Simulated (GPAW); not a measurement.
# FeS2 (Pa-3): the S K absorption edge, part 3 of 3

What does one-electron theory with a core hole give for the S K edge of FeS2 (Pa-3)?

GPAW 26.7.0; X-ray absorption from dipole matrix elements to empty bands, plane-wave PAW PBE.

So far. Step 5 (Spectrum with FCH, S atom 5): The hole costs E(hole) − E(ground) = 2456.78 eV, and the lowest empty level of the hole cell on the spectrum's mesh lies at 9.77 eV, which puts the zero at 2466.54 eV. Step 6 (Excitation energy, S atom 5): The total-energy difference is 2467.33 eV.

## 7. Spectrum with FCH, S atom 5

This attempt departs from the first core-hole run: limit of SCF steps to 4.

xas.py reads:

```python
import numpy as np
from ase import Atoms
from ase.parallel import parprint, paropen
from gpaw import GPAW, PW, FermiDirac, Mixer, MixerDif, setup_paths
from gpaw.test import gen
setup_paths.insert(0, '.')
gen('S', name='fch1s', xcname='PBE', corehole=(1, 0, 1), write_xml=True)
from gpaw.mpi import world
world.barrier()

atoms = Atoms('Fe4S8',
    cell=[[5.4178, 0, 0],
     [0, 5.4178, 0],
     [0, 0, 5.4178]],
    scaled_positions=[[0, 0.5, 0.5],
     [0.5, 0.5, 0],
     [0.5, 0, 0.5],
     [0, 0, 0],
     [0.38482, 0.11518, 0.88482],
     [0.11518, 0.88482, 0.38482],
     [0.88482, 0.38482, 0.11518],
     [0.61518, 0.61518, 0.61518],
     [0.61518, 0.88482, 0.11518],
     [0.88482, 0.11518, 0.61518],
     [0.11518, 0.61518, 0.88482],
     [0.38482, 0.38482, 0.38482]],
    magmoms=[4.0, 4.0, 4.0, 4.0, 0.0, 0.0, 0.0, 0.0, 0.0, 0.0, 0.0, 0.0],
    pbc=True)
atoms.calc = calc = GPAW(legacy_gpaw=True, mode=PW(430, force_complex_dtype=True), xc='PBE', setups={4: 'fch1s'},
    kpts={'size': (3, 3, 3), 'gamma': True}, occupations=FermiDirac(0.02),
    charge=0, mixer=MixerDif(0.05, 8, 50), maxiter=4,
    convergence={'density': 0.0001, 'eigenstates': 1e-6}, txt='scf.txt')
energy = atoms.get_potential_energy() + calc.get_reference_energy()
ef = calc.get_fermi_level()
out = dict(energy=energy, fermi=ef, forces=atoms.get_forces().tolist(), magmoms=atoms.get_magnetic_moments().tolist())
parprint(f'all-electron energy {energy:.4f} eV, Fermi level {ef:.4f} eV')
ev = np.array([[calc.get_eigenvalues(k, s) for k in range(len(calc.get_ibz_k_points()))] for s in range(calc.get_number_of_spins())])
out['homo'], out['lumo'], out['counts'] = ev[ev < ef].max(), ev[ev > ef].min(), sorted(set((ev < ef).sum((0, 2)).tolist()))
out['filled'] = (ev[:, 0] < ef).sum(1).tolist()

from ase.units import Ha
from gpaw.xas import dipole_matrix_elements
nb = int(calc.get_number_of_electrons() / 2) + 118
top, nb = nb, nb + 8 + nb // 12
nscf = calc.fixed_density(kpts={'size': (3, 3, 3), 'gamma': True}, nbands=nb,
    convergence={'bands': top, 'eigenstates': 1e-5}, maxiter=60, txt='nscf.txt')
cell = atoms.cell.array
ops = [cell.T @ U.T @ np.linalg.inv(cell.T) for U in nscf.wfs.kd.symmetry.op_scc]
filled = [40, 40]  # bands filled in the ground state, by spin
E = np.arange(-6, 34, 0.1)
fwhm = np.interp(E, [4, 25], [0.9, 3.5])
Y, X, zero, highest = 0, 0, 1e9, 1e9
for spin in range(nscf.get_number_of_spins()):
    wfs = nscf.wfs
    A = dipole_matrix_elements(wfs.setups[4])
    eps = np.zeros((wfs.kd.nibzkpts, nb))
    d = np.zeros((3, A.shape[1], wfs.kd.nibzkpts, nb), complex)
    for kpt in wfs.kpt_u:
        if kpt.s == spin and 4 in kpt.P_ani:
            eps[kpt.k] = kpt.eps_n * Ha
            d[:, :, kpt.k] = (kpt.weight * wfs.nspins / 2) ** 0.5 * np.inner(A, kpt.P_ani[4])
    world.sum(eps)
    world.sum(d)
    T = np.einsum('amkn,bmkn->abkn', d, d.conj()).real
    T = sum(np.einsum('ai,ijkn,bj->abkn', R, T, R) for R in ops) / len(ops)
    empty = np.ones_like(eps, bool) & (np.arange(nb) >= filled[spin])
    zero, highest = min(zero, eps[empty].min()), min(highest, eps[:, top - 1].min())
    lines = [(eps, T, empty)] if spin == 0 else lines + [(eps, T, empty)]
for eps, T, empty in lines:
    f = np.einsum('aakn->akn', T).reshape(3, -1)
    x = eps.ravel() - zero
    w = np.interp(x, E, fwhm) / 2.35482
    g = np.exp(-0.5 * ((E[:, None] - x) / w) ** 2) / (w * (2 * np.pi) ** 0.5)
    Y = Y + (f * empty.ravel()) @ g.T
    X = X + (f * ~empty.ravel()) @ g.T
out.update(E=E.round(2).tolist(), xas=Y.tolist(), xes=X.tolist(), zero=zero, valid=highest - zero, nk=len(eps), nb=nb)
for i in range(0, len(E), 10):
    parprint(f'{E[i]:7.2f}', *(f'{v:10.3e}' for v in Y[:, i]))
import json
with paropen('out.json', 'w') as f:
    json.dump(out, f)
```

The run is started by

```sh
$ OMP_NUM_THREADS=1 mpirun -n 2 gpaw python xas.py
```

Numbers of over 12 decimals in the logs are rounded to 6 here.

The program printed:

```text
Input parameters:
  convergence: {density: 0.0001,
                eigenstates: 1e-06}
  kpts: {gamma: True,
         size: (3, 3, 3)}
  maxiter: 4
  mixer: {backend: pulay,
          beta: 0.05,
          method: difference,
          nmaxold: 8,
          weight: 50}
  mode: {ecut: 430.0,
         force_complex_dtype: True,
         name: pw}
  occupations: {fixmagmom: False,
                name: fermi-dirac,
                width: 0.02}
  setups: {4: fch1s}
  xc: PBE

Initialize ...

[... PAW data sets ...]

Reference energy: -222844.631751  # eV

[...]
iter:   2  -112.564218   -0.61  -0.96    +9.3292
iter:   3  -112.161050   -0.85  -1.04    +2.7430
iter:   4  -112.451511   -1.53  -1.18    +1.1971

Did not converge!

Here are some tips:

1) Make sure the geometry and spin-state is physically sound.
2) Use less aggressive density mixing.
3) Solve the eigenvalue problem more accurately at each scf-step.
4) Use a smoother distribution function for the occupation numbers.
5) Try adding more empty states.
6) Use enough k-points.
7) Don't let your structure optimization algorithm take too large steps.
8) Solve the Poisson equation more accurately.
9) Better initial guess for the wave functions.

See details here:
```

The job ended after 35 s (2 MPI ranks of Arm Neoverse V2, shared host; peak memory 0.28 GiB).

The step limit was set too low: the run stopped before it met its threshold, however near it may have come, and gives no result to build on.

## 8. With and without the hole

Both curves are counted from their own zero, so only the shift of weight within the empty states shows.

```
E (eV)  no hole   FCH
  -2.0     0.00  0.00
  -1.0     0.00  0.00
   0.0     0.09  0.29
   1.0     1.43  2.97
   2.0     3.28  2.56
   3.0     2.38  0.91
   4.0     0.05  0.06
   5.0     0.04  0.01
   6.0     0.51  0.38
   7.0     0.77  0.85
   8.0     0.96  1.00
   9.0     0.96  1.05
  10.0     0.90  1.02
  11.0     0.88  0.96
  12.0     0.81  0.85
  13.0     0.86  0.92
  14.0     1.01  1.06
  15.0     1.00  1.03
  16.0     0.89  0.92
  17.0     0.89  0.92
  18.0     0.88  0.91
  19.0     0.89  0.92
  20.0     0.95  0.97
  21.0     0.97  0.98
  22.0     0.96  0.95
  23.0     0.94  0.91
  24.0     0.90  0.86
  25.0     0.84  0.80
  26.0     0.78  0.74
  27.0     0.73  0.71
  28.0     0.68  0.68
  29.0     0.61  0.63
  30.0     0.55  0.57
```

With each curve scaled to its own mean, the area from −2 to 6 eV with the hole is 6.9 against 7.5, and the centre of weight from −1 to 20 eV moves by +0.1 eV (first and strongest maxima below 20 eV: 2.4 eV (3.95), 8.5 eV (1.00) and 14.5 eV (1.04) without the hole, 1.3 eV (3.21), 8.7 eV (1.05) and 14.4 eV (1.07) with it): the weight at the onset falls, probably as the absorber's own filled states drop away from the neighbours' empty ones and mix less with them.

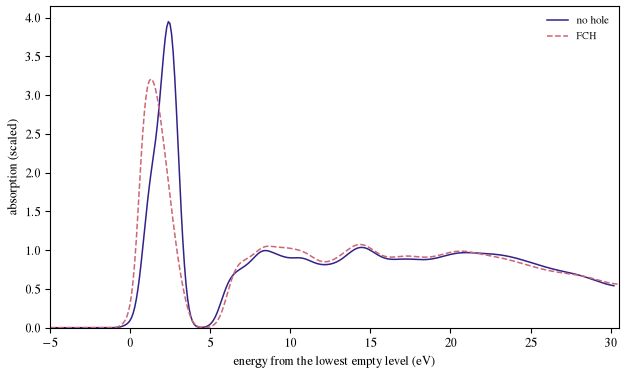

The S K edge with and without the core hole, each from its own zero; the highest intensity below 16 eV lies at 1.3 eV with the hole.

## 9. Results

```yaml
absorber_and_edge: S K, atom 5 of the ground-state input (counted from 1)
surroundings: 1 S at 2.16 Å and 3 Fe at 2.26 Å (distorted tetrahedral, site symmetry 3)
highest_intensity_below_16_ev: 1.3 eV above the zero, height 3.21
photon_energy_of_the_zero_spin_polarised_hole_raw: 2466.5 eV (uncertain by a few eV)
```

The S K edge of atom 5, with 1 S at 2.16 Å and 3 Fe at 2.26 Å (distorted tetrahedral, site symmetry 3), has its highest intensity of the first 16 eV at 1.3 eV above the zero, near 2468 eV in photon energy (uncertain by a few eV), 3.2 times the mean level of the first 20 eV (Gaussian full width 0.9 eV up to 4 eV, rising linearly to 3.5 eV at 25 eV). With each curve scaled to its own mean, the area from −2 to 6 eV with the hole is 6.9 against 7.5, and the centre of weight from −1 to 20 eV moves by +0.1 eV (first and strongest maxima below 20 eV: 2.4 eV (3.95), 8.5 eV (1.00) and 14.5 eV (1.04) without the hole, 1.3 eV (3.21), 8.7 eV (1.05) and 14.4 eV (1.07) with it): the weight at the onset falls, probably as the absorber's own filled states drop away from the neighbours' empty ones and mix less with them. The neutral-cell energy lies +0.8 eV from the charged-cell zero, a gap made of the charged-cell error and of where the added electron settles. The hole lies in one spin channel, while the script sums the empty states of both and takes the lower zero; where the two channels are split, this blurs and shifts the curve. The starting moments shrank to 0.00 μB or less, so this is hardly a magnetic state. The holes are only 5.4 Å apart, so the shape is probably not converged with cell size; no larger cell was run here. The mesh is coarse (0.39 Å⁻¹ between points), so small maxima may be mesh ripples. The structure is a published determination, not relaxed.

[Banner, clock and machine lines of the logs are left out without a mark of their own.]

[Logs are printed without paths, hosts, clocks, repeated set-up lines and the standing remarks that a program may print on its own settings, such as how far it seeks lower states.]

[Hosts, paths, dates, database ids (printed as entryN), source tags and the programs' standing remarks are cut or masked in the printed files.]

[Lists of maxima count a maximum above −3 eV only where it reaches 4 % of the highest in the window and stands out from its surroundings by 2 % of it (1.5 % where it reaches 55 %); shoulders and weaker maxima are passed over, and of the rest the first, up to two pre-edge ones and the few strongest are named.]
